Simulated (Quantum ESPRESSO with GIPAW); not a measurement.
# Reading a static ¹⁹F powder pattern: K₂YF₅

K₂YF₅ (space group Pnma, No. 62). The magnetic shielding tensors come from a GIPAW calculation (PBEsol, Quantum ESPRESSO), after atoms and cell had been relaxed. A straight line, fitted to 14 measured shifts of other solids with a scatter of 7.1 ppm, turns shielding into shift; the zero is CFCl₃. The plot shows what one of the F sites, F(2), would give in a powder that doesn't spin, from the shielding tensor alone; couplings to other nuclei are left out, and 2.3 ppm of broadening is added. The tensor is scaled by the slope of the line, as the shift is.

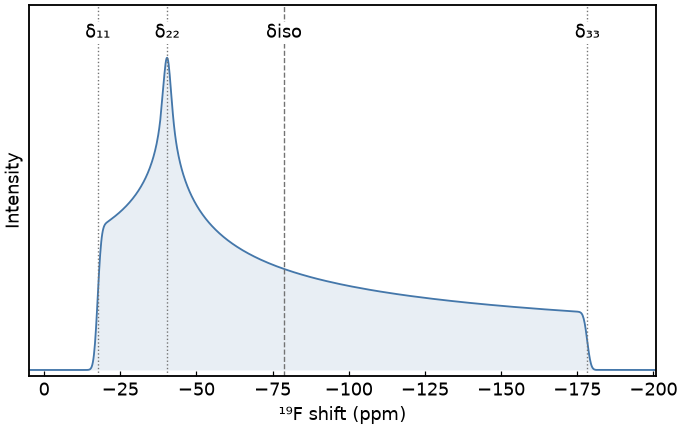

## Questions

1. At which shifts do the tensor's principal values lie?
2. Where would the line stand under fast magic-angle spinning?
3. How large is the span?

## Answers

1. −17.6, −40.4 and −178.3 ppm: the two ends and the peak between them.
2. At their mean, −78.8 ppm.
3. 160.7 ppm.

F(2) has one Y and four K at 2.18 to 2.82 Å. The most shielded direction (δ₃₃) points along the short bond to Y.

Wall times in the study that this comes from, which may hold more runs than are used here (PBEsol, K2YF5, 32 atoms, k-mesh 2×2×2, cutoff 55 Ry), all on 4 MPI ranks of Arm Neoverse V1, shared host:

| program | run | wall time |
| --- | --- | --- |
| Quantum ESPRESSO's pw.x | SCF | 2.2 min |
| Quantum ESPRESSO's gipaw.x | NMR shieldings | 15 min |

Each time is that of one step. Some steps read the files of earlier runs, which need not all be listed here.

[This study's Quantum ESPRESSO runs used a patched development version (8.0dev).]
